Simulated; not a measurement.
# TaHCl (quartet): BHLYP, CAM-B3LYP over a scan of the distance Ta1–Cl2, def2-SVP

How well do these functionals follow the top wave-function level for TaHCl (quartet) over a scan of the distance Ta1–Cl2?

Computed with an electronic-structure code, Gaussian basis. Level: def2-SVP, all electrons in the functionals.

Plan: BHLYP, CAM-B3LYP, at 1.865 Å; 2.046 Å; 2.311 Å; 2.587 Å; 2.872 Å; 3.154 Å; 3.713 Å; 4.251 Å; 5.027 Å; 6.311 Å; 7.737 Å.

30 further runs of the same task are left out: 7 for a known fault of the program, 1 for a mislabelled method, 16 that didn't finish, 6 set aside as unsound or not needed.

## Step 1: What is computed

The geometry derives from a PBE0/def2-TZVP stationary point (not a proven minimum). One bond is set to the value named and the two fragments are kept rigid. No spin-orbit coupling is included. Elements past krypton take def2 core potentials.

3 atoms, charge 0, spin multiplicity 4.

Atoms are counted from 1 here; the program's logs count them from 0.

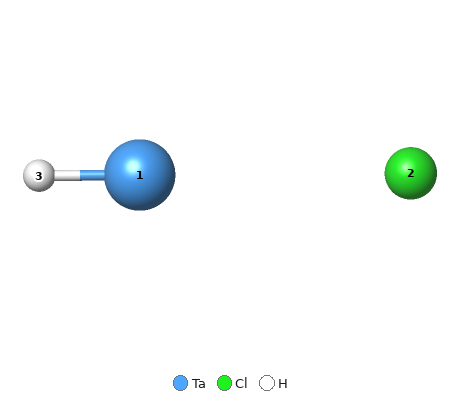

The geometry (tantalum blue, chlorine green, hydrogen white); atoms are numbered from 1 in the order of the file.

No dispersion term is added.

The geometry shown and the zero of energy belong to the point 5.027 Å. The yardstick, UCCSDT(Q), and other wave-function levels (R restricted, U unrestricted, valence and pair active spaces) come from earlier runs.

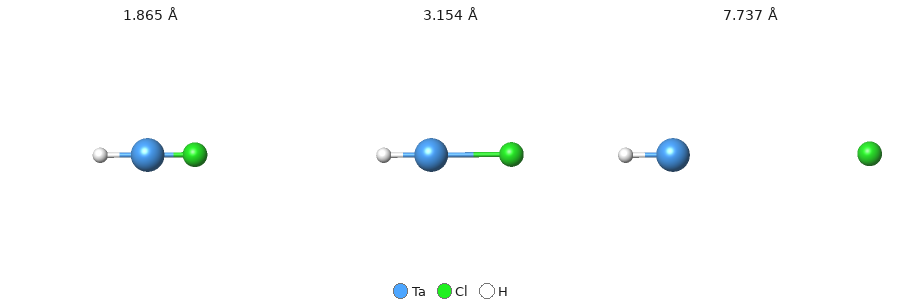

Three points of the scan; sticks are drawn by distance.

## Step 2: BHLYP, 1.865 Å

File in.yaml:

```yaml
crystal:
  periodic: [false, false, false]
  atoms:
    - {symbol: Ta, position_ang: [0.000000, 0.000000, 0.000833]}
    - {symbol: Cl, position_ang: [0.000000, 0.000000, -1.864167]}
    - {symbol: H, position_ang: [0.000000, 0.000000, 1.863333]}
basis:
  gaussian: {orbitals: def2-SVP}
magnetization: {spin_polarized: true, initial_magnetization: 3}
hamiltonian: {xc: {name: BHLYP}}
```

Command:

```sh
> dft run in.yaml --threads 1 --pin off --events-out ev --progress --plain --max-ram 2393MiB
```

Standard output:

```text
Functional definition: BHLYP
  name "BHLYP"
  cite "Becke, J. Chem. Phys. 98, 1372 (1993) doi:10.1063/1.464304"
  cite "Becke, Phys. Rev. A 38, 3098 (1988) doi:10.1103/PhysRevA.38.3098"
  cite "Lee, Yang & Parr, Phys. Rev. B 37, 785 (1988) doi:10.1103/PhysRevB.37.785"
  parameter a = 0.5
  exchange = (1 - a)*b88_x + a*exact_x
  correlation = lyp_c
528 factors; integrals over basis functions are off by at most 1.1e-3 eV
mean field evaluation 1: about -14077.1413 eV, gradient 8.7e0 eV
mean field evaluation 2: about -14077.6055 eV, gradient 5.5e0 eV
mean field evaluation 4: about -14077.8262 eV, gradient 5.2e-1 eV
mean field evaluation 8: about -14077.8382 eV, gradient 7.5e-2 eV
mean field evaluation 16: about -14077.8384 eV, gradient 1.0e-4 eV
mean field -14077.83837472 eV, -517.3510179692 hartree, gradient 2.1e-5 eV, S^2 3.754855; 2 other end points of the search recorded, 0 dependent functions left out
reference -14077.83851802 eV, -517.3510232354 hartree; 17, 14 occupied and 38, 41 virtual orbitals, 528 factors
Total energy: -14077.83851802 eV, -517.3510232354 hartree
```

Run time: 2.5 s. Hardware: 1 thread of Arm Neoverse V2, shared host.

From the report: ⟨S²⟩ of the determinant 3.755 (pure quartet: 3.75).

## Step 3: BHLYP, 2.046 Å

File in.yaml:

```yaml
crystal:
  periodic: [false, false, false]
  atoms:
    - {symbol: Ta, position_ang: [0.000000, 0.000000, 0.061167]}
    - {symbol: Cl, position_ang: [0.000000, 0.000000, -1.984833]}
    - {symbol: H, position_ang: [0.000000, 0.000000, 1.923667]}
basis:
  gaussian: {orbitals: def2-SVP}
magnetization: {spin_polarized: true, initial_magnetization: 3}
hamiltonian: {xc: {name: BHLYP}}
```

Same command.

Standard output:

```text
Functional definition: BHLYP
  name "BHLYP"
  cite "Becke, J. Chem. Phys. 98, 1372 (1993) doi:10.1063/1.464304"
  cite "Becke, Phys. Rev. A 38, 3098 (1988) doi:10.1103/PhysRevA.38.3098"
  cite "Lee, Yang & Parr, Phys. Rev. B 37, 785 (1988) doi:10.1103/PhysRevB.37.785"
  parameter a = 0.5
  exchange = (1 - a)*b88_x + a*exact_x
  correlation = lyp_c
528 factors; integrals over basis functions are off by at most 1.1e-3 eV
mean field evaluation 1: about -14079.8267 eV, gradient 6.9e0 eV
mean field evaluation 2: about -14080.2831 eV, gradient 2.0e0 eV
mean field evaluation 4: about -14080.3418 eV, gradient 2.9e-1 eV
mean field evaluation 8: about -14080.3490 eV, gradient 1.5e-2 eV
mean field evaluation 16: about -14080.3490 eV, gradient 2.0e-5 eV
mean field -14080.34901513 eV, -517.4432823025 hartree, gradient 2.0e-5 eV, S^2 3.754640; 2 other end points of the search recorded, 0 dependent functions left out
reference -14080.34915930 eV, -517.4432876008 hartree; 17, 14 occupied and 38, 41 virtual orbitals, 528 factors
Total energy: -14080.34915930 eV, -517.4432876008 hartree
```

It took 2.5 s on 1 thread of Arm Neoverse V2, shared host.

From the report: ⟨S²⟩ of the determinant 3.755 (pure quartet: 3.75).

## Step 4: BHLYP, 2.311 Å

File in.yaml:

```yaml
crystal:
  periodic: [false, false, false]
  atoms:
    - {symbol: Ta, position_ang: [0.000000, 0.000000, 0.149600]}
    - {symbol: Cl, position_ang: [0.000000, 0.000000, -2.161700]}
    - {symbol: H, position_ang: [0.000000, 0.000000, 2.012100]}
basis:
  gaussian: {orbitals: def2-SVP}
magnetization: {spin_polarized: true, initial_magnetization: 3}
hamiltonian: {xc: {name: BHLYP}}
```

Launched as before.

Standard output, shortened:

```text
Functional definition: BHLYP
  name "BHLYP"
  cite "Becke, J. Chem. Phys. 98, 1372 (1993) doi:10.1063/1.464304"
  cite "Becke, Phys. Rev. A 38, 3098 (1988) doi:10.1103/PhysRevA.38.3098"
  cite "Lee, Yang & Parr, Phys. Rev. B 37, 785 (1988) doi:10.1103/PhysRevB.37.785"
[...]
528 factors; integrals over basis functions are off by at most 1.2e-3 eV
[...]
mean field -14081.35987146 eV, -517.4804305878 hartree, gradient 8.9e-7 eV, S^2 3.754497; 4 other end points of the search recorded, 0 dependent functions left out
reference -14081.36001507 eV, -517.4804358651 hartree; 17, 14 occupied and 38, 41 virtual orbitals, 528 factors
Total energy: -14081.36001507 eV, -517.4804358651 hartree
```

Run time: 9 s. Hardware: 1 thread of Arm Neoverse V2, shared host.

From the report: ⟨S²⟩ of the determinant 3.754 (pure quartet: 3.75).

## Step 5: BHLYP, 2.587 Å

File in.yaml:

```yaml
crystal:
  periodic: [false, false, false]
  atoms:
    - {symbol: Ta, position_ang: [0.000000, 0.000000, 0.241500]}
    - {symbol: Cl, position_ang: [0.000000, 0.000000, -2.345500]}
    - {symbol: H, position_ang: [0.000000, 0.000000, 2.104000]}
basis:
  gaussian: {orbitals: def2-SVP}
magnetization: {spin_polarized: true, initial_magnetization: 3}
hamiltonian: {xc: {name: BHLYP}}
```

The command is unchanged.

Standard output, shortened:

```text
Functional definition: BHLYP
  name "BHLYP"
  cite "Becke, J. Chem. Phys. 98, 1372 (1993) doi:10.1063/1.464304"
  cite "Becke, Phys. Rev. A 38, 3098 (1988) doi:10.1103/PhysRevA.38.3098"
  cite "Lee, Yang & Parr, Phys. Rev. B 37, 785 (1988) doi:10.1103/PhysRevB.37.785"
[...]
528 factors; integrals over basis functions are off by at most 1.2e-3 eV
[...]
mean field -14081.05000748 eV, -517.4690432965 hartree, gradient 5.6e-6 eV, S^2 3.754581; 8 other end points of the search recorded, 0 dependent functions left out
reference -14081.05015385 eV, -517.4690486755 hartree; 17, 14 occupied and 38, 41 virtual orbitals, 528 factors
Total energy: -14081.05015385 eV, -517.4690486755 hartree
```

It took 7 s on 1 thread of Arm Neoverse V2, shared host.

From the report: ⟨S²⟩ of the determinant 3.755 (pure quartet: 3.75).

## Step 6: BHLYP, 2.872 Å

File in.yaml:

```yaml
crystal:
  periodic: [false, false, false]
  atoms:
    - {symbol: Ta, position_ang: [0.000000, 0.000000, 0.336500]}
    - {symbol: Cl, position_ang: [0.000000, 0.000000, -2.535500]}
    - {symbol: H, position_ang: [0.000000, 0.000000, 2.199000]}
basis:
  gaussian: {orbitals: def2-SVP}
magnetization: {spin_polarized: true, initial_magnetization: 3}
hamiltonian: {xc: {name: BHLYP}}
```

The command is unchanged.

Standard output, shortened:

```text
Functional definition: BHLYP
  name "BHLYP"
  cite "Becke, J. Chem. Phys. 98, 1372 (1993) doi:10.1063/1.464304"
  cite "Becke, Phys. Rev. A 38, 3098 (1988) doi:10.1103/PhysRevA.38.3098"
  cite "Lee, Yang & Parr, Phys. Rev. B 37, 785 (1988) doi:10.1103/PhysRevB.37.785"
[...]
528 factors; integrals over basis functions are off by at most 1.3e-3 eV
[...]
mean field -14080.30039837 eV, -517.4414956699 hartree, gradient 2.5e-5 eV, S^2 3.755158; 8 other end points of the search recorded, 0 dependent functions left out
reference -14080.30054846 eV, -517.4415011853 hartree; 17, 14 occupied and 38, 41 virtual orbitals, 528 factors
Total energy: -14080.30054846 eV, -517.4415011853 hartree
```

It took 10 s on 1 thread of Arm Neoverse V2, shared host.

From the report: ⟨S²⟩ of the determinant 3.755 (pure quartet: 3.75).

## Step 7: BHLYP, 3.154 Å

File in.yaml:

```yaml
crystal:
  periodic: [false, false, false]
  atoms:
    - {symbol: Ta, position_ang: [0.000000, 0.000000, 0.430500]}
    - {symbol: Cl, position_ang: [0.000000, 0.000000, -2.723500]}
    - {symbol: H, position_ang: [0.000000, 0.000000, 2.293000]}
basis:
  gaussian: {orbitals: def2-SVP}
magnetization: {spin_polarized: true, initial_magnetization: 3}
hamiltonian: {xc: {name: BHLYP}}
```

Launched as before.

Standard output, shortened:

```text
Functional definition: BHLYP
  name "BHLYP"
  cite "Becke, J. Chem. Phys. 98, 1372 (1993) doi:10.1063/1.464304"
  cite "Becke, Phys. Rev. A 38, 3098 (1988) doi:10.1103/PhysRevA.38.3098"
  cite "Lee, Yang & Parr, Phys. Rev. B 37, 785 (1988) doi:10.1103/PhysRevB.37.785"
[...]
528 factors; integrals over basis functions are off by at most 1.3e-3 eV
[...]
mean field -14079.50058171 eV, -517.4121029496 hartree, gradient 2.1e-5 eV, S^2 3.755958; 8 other end points of the search recorded, 0 dependent functions left out
reference -14079.50073522 eV, -517.4121085909 hartree; 17, 14 occupied and 38, 41 virtual orbitals, 528 factors
Total energy: -14079.50073522 eV, -517.4121085909 hartree
```

It took 11 s on 1 thread of Arm Neoverse V2, shared host.

From the report: ⟨S²⟩ of the determinant 3.756 (pure quartet: 3.75).

## Step 8: BHLYP, 3.713 Å

File in.yaml:

```yaml
crystal:
  periodic: [false, false, false]
  atoms:
    - {symbol: Ta, position_ang: [0.000000, 0.000000, 0.616833]}
    - {symbol: Cl, position_ang: [0.000000, 0.000000, -3.096167]}
    - {symbol: H, position_ang: [0.000000, 0.000000, 2.479333]}
basis:
  gaussian: {orbitals: def2-SVP}
magnetization: {spin_polarized: true, initial_magnetization: 3}
hamiltonian: {xc: {name: BHLYP}}
```

Same command.

Standard output, shortened:

```text
Functional definition: BHLYP
  name "BHLYP"
  cite "Becke, J. Chem. Phys. 98, 1372 (1993) doi:10.1063/1.464304"
  cite "Becke, Phys. Rev. A 38, 3098 (1988) doi:10.1103/PhysRevA.38.3098"
  cite "Lee, Yang & Parr, Phys. Rev. B 37, 785 (1988) doi:10.1103/PhysRevB.37.785"
[...]
528 factors; integrals over basis functions are off by at most 1.3e-3 eV
[...]
mean field -14078.14176706 eV, -517.3621674322 hartree, gradient 1.3e-5 eV, S^2 3.760194; 8 other end points of the search recorded, 0 dependent functions left out
reference -14078.14192593 eV, -517.3621732706 hartree; 17, 14 occupied and 38, 41 virtual orbitals, 528 factors
Total energy: -14078.14192593 eV, -517.3621732706 hartree
```

Run time: 11 s. Hardware: 1 thread of Arm Neoverse V2, shared host.

From the report: ⟨S²⟩ of the determinant 3.760 (pure quartet: 3.75).

## Step 9: BHLYP, 4.251 Å

File in.yaml:

```yaml
crystal:
  periodic: [false, false, false]
  atoms:
    - {symbol: Ta, position_ang: [0.000000, 0.000000, 0.796167]}
    - {symbol: Cl, position_ang: [0.000000, 0.000000, -3.454833]}
    - {symbol: H, position_ang: [0.000000, 0.000000, 2.658667]}
basis:
  gaussian: {orbitals: def2-SVP}
magnetization: {spin_polarized: true, initial_magnetization: 3}
hamiltonian: {xc: {name: BHLYP}}
```

Launched as before.

Standard output, shortened:

```text
Functional definition: BHLYP
  name "BHLYP"
  cite "Becke, J. Chem. Phys. 98, 1372 (1993) doi:10.1063/1.464304"
  cite "Becke, Phys. Rev. A 38, 3098 (1988) doi:10.1103/PhysRevA.38.3098"
  cite "Lee, Yang & Parr, Phys. Rev. B 37, 785 (1988) doi:10.1103/PhysRevB.37.785"
[...]
528 factors; integrals over basis functions are off by at most 1.3e-3 eV
[...]
mean field -14077.30204743 eV, -517.3313083051 hartree, gradient 1.2e-5 eV, S^2 3.881535; 13 other end points of the search recorded, 0 dependent functions left out
reference -14077.30220744 eV, -517.3313141851 hartree; 17, 14 occupied and 38, 41 virtual orbitals, 528 factors
Total energy: -14077.30220744 eV, -517.3313141851 hartree
```

Wall time 26 s (1 thread of Arm Neoverse V2, shared host).

From the report: ⟨S²⟩ of the determinant 3.882 (pure quartet: 3.75).

## Step 10: BHLYP, 5.027 Å

File in.yaml:

```yaml
crystal:
  periodic: [false, false, false]
  atoms:
    - {symbol: Ta, position_ang: [0.000000, 0.000000, 1.054833]}
    - {symbol: Cl, position_ang: [0.000000, 0.000000, -3.972167]}
    - {symbol: H, position_ang: [0.000000, 0.000000, 2.917333]}
basis:
  gaussian: {orbitals: def2-SVP}
magnetization: {spin_polarized: true, initial_magnetization: 3}
hamiltonian: {xc: {name: BHLYP}}
```

Launched as before.

Standard output, shortened:

```text
Functional definition: BHLYP
  name "BHLYP"
  cite "Becke, J. Chem. Phys. 98, 1372 (1993) doi:10.1063/1.464304"
  cite "Becke, Phys. Rev. A 38, 3098 (1988) doi:10.1103/PhysRevA.38.3098"
  cite "Lee, Yang & Parr, Phys. Rev. B 37, 785 (1988) doi:10.1103/PhysRevB.37.785"
[...]
528 factors; integrals over basis functions are off by at most 1.3e-3 eV
[...]
mean field -14076.83942695 eV, -517.3143073159 hartree, gradient 5.3e-6 eV, S^2 3.882949; 14 other end points of the search recorded, 0 dependent functions left out
reference -14076.83959043 eV, -517.3143133237 hartree; 17, 14 occupied and 38, 41 virtual orbitals, 528 factors
Total energy: -14076.83959043 eV, -517.3143133237 hartree
```

Run time: 29 s. Hardware: 1 thread of Arm Neoverse V2, shared host.

From the report: ⟨S²⟩ of the determinant 3.883 (pure quartet: 3.75).

## Step 11: BHLYP, 6.311 Å

File in.yaml:

```yaml
crystal:
  periodic: [false, false, false]
  atoms:
    - {symbol: Ta, position_ang: [0.000000, 0.000000, 1.482833]}
    - {symbol: Cl, position_ang: [0.000000, 0.000000, -4.828167]}
    - {symbol: H, position_ang: [0.000000, 0.000000, 3.345333]}
basis:
  gaussian: {orbitals: def2-SVP}
magnetization: {spin_polarized: true, initial_magnetization: 3}
hamiltonian: {xc: {name: BHLYP}}
```

Launched as before.

Standard output, shortened:

```text
Functional definition: BHLYP
  name "BHLYP"
  cite "Becke, J. Chem. Phys. 98, 1372 (1993) doi:10.1063/1.464304"
  cite "Becke, Phys. Rev. A 38, 3098 (1988) doi:10.1103/PhysRevA.38.3098"
  cite "Lee, Yang & Parr, Phys. Rev. B 37, 785 (1988) doi:10.1103/PhysRevB.37.785"
[...]
528 factors; integrals over basis functions are off by at most 1.3e-3 eV
[...]
mean field -14076.65002017 eV, -517.3073467452 hartree, gradient 6.5e-6 eV, S^2 3.816438; 17 other end points of the search recorded, 0 dependent functions left out
reference -14076.65019604 eV, -517.3073532081 hartree; 17, 14 occupied and 38, 41 virtual orbitals, 528 factors
Total energy: -14076.65019604 eV, -517.3073532081 hartree
```

It took 42 s on 1 thread of Arm Neoverse V2, shared host.

From the report: ⟨S²⟩ of the determinant 3.816 (pure quartet: 3.75).

From 5.027 Å: +189.4 meV.

## Step 12: BHLYP, 7.737 Å

File in.yaml:

```yaml
crystal:
  periodic: [false, false, false]
  atoms:
    - {symbol: Ta, position_ang: [0.000000, 0.000000, 1.958167]}
    - {symbol: Cl, position_ang: [0.000000, 0.000000, -5.778833]}
    - {symbol: H, position_ang: [0.000000, 0.000000, 3.820667]}
basis:
  gaussian: {orbitals: def2-SVP}
magnetization: {spin_polarized: true, initial_magnetization: 3}
hamiltonian: {xc: {name: BHLYP}}
```

Same command.

Standard output, shortened:

```text
Functional definition: BHLYP
  name "BHLYP"
  cite "Becke, J. Chem. Phys. 98, 1372 (1993) doi:10.1063/1.464304"
  cite "Becke, Phys. Rev. A 38, 3098 (1988) doi:10.1103/PhysRevA.38.3098"
  cite "Lee, Yang & Parr, Phys. Rev. B 37, 785 (1988) doi:10.1103/PhysRevB.37.785"
[...]
528 factors; integrals over basis functions are off by at most 1.3e-3 eV
[...]
mean field -14076.62999791 eV, -517.3066109406 hartree, gradient 7.4e-7 eV, S^2 3.794822; 14 other end points of the search recorded, 0 dependent functions left out
reference -14076.63018201 eV, -517.3066177064 hartree; 17, 14 occupied and 38, 41 virtual orbitals, 528 factors
Total energy: -14076.63018201 eV, -517.3066177064 hartree
```

Wall time 55 s (1 thread of Arm Neoverse V2, shared host).

From the report: ⟨S²⟩ of the determinant 3.795 (pure quartet: 3.75).

From 5.027 Å: +209.4 meV.

## Step 13: CAM-B3LYP, 1.865 Å

File in.yaml:

```yaml
crystal:
  periodic: [false, false, false]
  atoms:
    - {symbol: Ta, position_ang: [0.000000, 0.000000, 0.000833]}
    - {symbol: Cl, position_ang: [0.000000, 0.000000, -1.864167]}
    - {symbol: H, position_ang: [0.000000, 0.000000, 1.863333]}
basis:
  gaussian: {orbitals: def2-SVP}
magnetization: {spin_polarized: true, initial_magnetization: 3}
hamiltonian: {xc: {name: CAM-B3LYP}}
```

Same command.

Standard output, shortened:

```text
Functional definition: CAM-B3LYP
  name "CAM-B3LYP"
  cite "Yanai, Tew & Handy, Chem. Phys. Lett. 393, 51 (2004) doi:10.1016/j.cplett.2004.06.011"
  cite "Iikura, Tsuneda, Yanai & Hirao, J. Chem. Phys. 115, 3540 (2001) doi:10.1063/1.1383587"
  cite "Becke, Phys. Rev. A 38, 3098 (1988) doi:10.1103/PhysRevA.38.3098"
  cite "Lee, Yang & Parr, Phys. Rev. B 37, 785 (1988) doi:10.1103/PhysRevB.37.785"
  cite "Vosko, Wilk & Nusair, Can. J. Phys. 58, 1200 (1980) doi:10.1139/p80-159"
[...]
  # Exact exchange under (alpha + beta erf(omega r))/r, Becke's under what is left of 1/r.
[...]
528 factors; integrals over basis functions are off by at most 1.1e-3 eV
154 factors; integrals over basis functions are off by at most 4.9e-5 eV
[...]
mean field -14079.90352130 eV, -517.4269107065 hartree, gradient 1.5e-5 eV, S^2 3.754450; 2 other end points of the search recorded, 0 dependent functions left out
reference -14079.90362405 eV, -517.4269144824 hartree; 17, 14 occupied and 38, 41 virtual orbitals, 528 factors
Total energy: -14079.90362405 eV, -517.4269144824 hartree
```

It took 3.5 s on 1 thread of Arm Neoverse V2, shared host.

From the report: ⟨S²⟩ of the determinant 3.754 (pure quartet: 3.75).

## Step 14: CAM-B3LYP, 2.046 Å

File in.yaml:

```yaml
crystal:
  periodic: [false, false, false]
  atoms:
    - {symbol: Ta, position_ang: [0.000000, 0.000000, 0.061167]}
    - {symbol: Cl, position_ang: [0.000000, 0.000000, -1.984833]}
    - {symbol: H, position_ang: [0.000000, 0.000000, 1.923667]}
basis:
  gaussian: {orbitals: def2-SVP}
magnetization: {spin_polarized: true, initial_magnetization: 3}
hamiltonian: {xc: {name: CAM-B3LYP}}
```

The command is unchanged.

Standard output, shortened:

```text
Functional definition: CAM-B3LYP
  name "CAM-B3LYP"
  cite "Yanai, Tew & Handy, Chem. Phys. Lett. 393, 51 (2004) doi:10.1016/j.cplett.2004.06.011"
  cite "Iikura, Tsuneda, Yanai & Hirao, J. Chem. Phys. 115, 3540 (2001) doi:10.1063/1.1383587"
  cite "Becke, Phys. Rev. A 38, 3098 (1988) doi:10.1103/PhysRevA.38.3098"
  cite "Lee, Yang & Parr, Phys. Rev. B 37, 785 (1988) doi:10.1103/PhysRevB.37.785"
  cite "Vosko, Wilk & Nusair, Can. J. Phys. 58, 1200 (1980) doi:10.1139/p80-159"
[...]
  # Exact exchange under (alpha + beta erf(omega r))/r, Becke's under what is left of 1/r.
[...]
528 factors; integrals over basis functions are off by at most 1.1e-3 eV
154 factors; integrals over basis functions are off by at most 5.0e-5 eV
[...]
mean field -14082.35734490 eV, -517.5170870603 hartree, gradient 1.3e-5 eV, S^2 3.754495; 2 other end points of the search recorded, 0 dependent functions left out
reference -14082.35744860 eV, -517.5170908712 hartree; 17, 14 occupied and 38, 41 virtual orbitals, 528 factors
Total energy: -14082.35744860 eV, -517.5170908712 hartree
```

Run time: 4.6 s. Hardware: 1 thread of Arm Neoverse V2, shared host.

From the report: ⟨S²⟩ of the determinant 3.754 (pure quartet: 3.75).

## Step 15: CAM-B3LYP, 2.311 Å

File in.yaml:

```yaml
crystal:
  periodic: [false, false, false]
  atoms:
    - {symbol: Ta, position_ang: [0.000000, 0.000000, 0.149600]}
    - {symbol: Cl, position_ang: [0.000000, 0.000000, -2.161700]}
    - {symbol: H, position_ang: [0.000000, 0.000000, 2.012100]}
basis:
  gaussian: {orbitals: def2-SVP}
magnetization: {spin_polarized: true, initial_magnetization: 3}
hamiltonian: {xc: {name: CAM-B3LYP}}
```

The command is unchanged.

Standard output, shortened:

```text
Functional definition: CAM-B3LYP
  name "CAM-B3LYP"
  cite "Yanai, Tew & Handy, Chem. Phys. Lett. 393, 51 (2004) doi:10.1016/j.cplett.2004.06.011"
  cite "Iikura, Tsuneda, Yanai & Hirao, J. Chem. Phys. 115, 3540 (2001) doi:10.1063/1.1383587"
  cite "Becke, Phys. Rev. A 38, 3098 (1988) doi:10.1103/PhysRevA.38.3098"
  cite "Lee, Yang & Parr, Phys. Rev. B 37, 785 (1988) doi:10.1103/PhysRevB.37.785"
  cite "Vosko, Wilk & Nusair, Can. J. Phys. 58, 1200 (1980) doi:10.1139/p80-159"
[...]
  # Exact exchange under (alpha + beta erf(omega r))/r, Becke's under what is left of 1/r.
[...]
528 factors; integrals over basis functions are off by at most 1.2e-3 eV
154 factors; integrals over basis functions are off by at most 5.2e-5 eV
[...]
mean field -14083.30928044 eV, -517.5520700464 hartree, gradient 3.8e-6 eV, S^2 3.754602; 4 other end points of the search recorded, 0 dependent functions left out
reference -14083.30938402 eV, -517.5520738528 hartree; 17, 14 occupied and 38, 41 virtual orbitals, 528 factors
Total energy: -14083.30938402 eV, -517.5520738528 hartree
```

It took 11 s on 1 thread of Arm Neoverse V2, shared host.

From the report: ⟨S²⟩ of the determinant 3.755 (pure quartet: 3.75).

(Continued in part 2 of 2.)
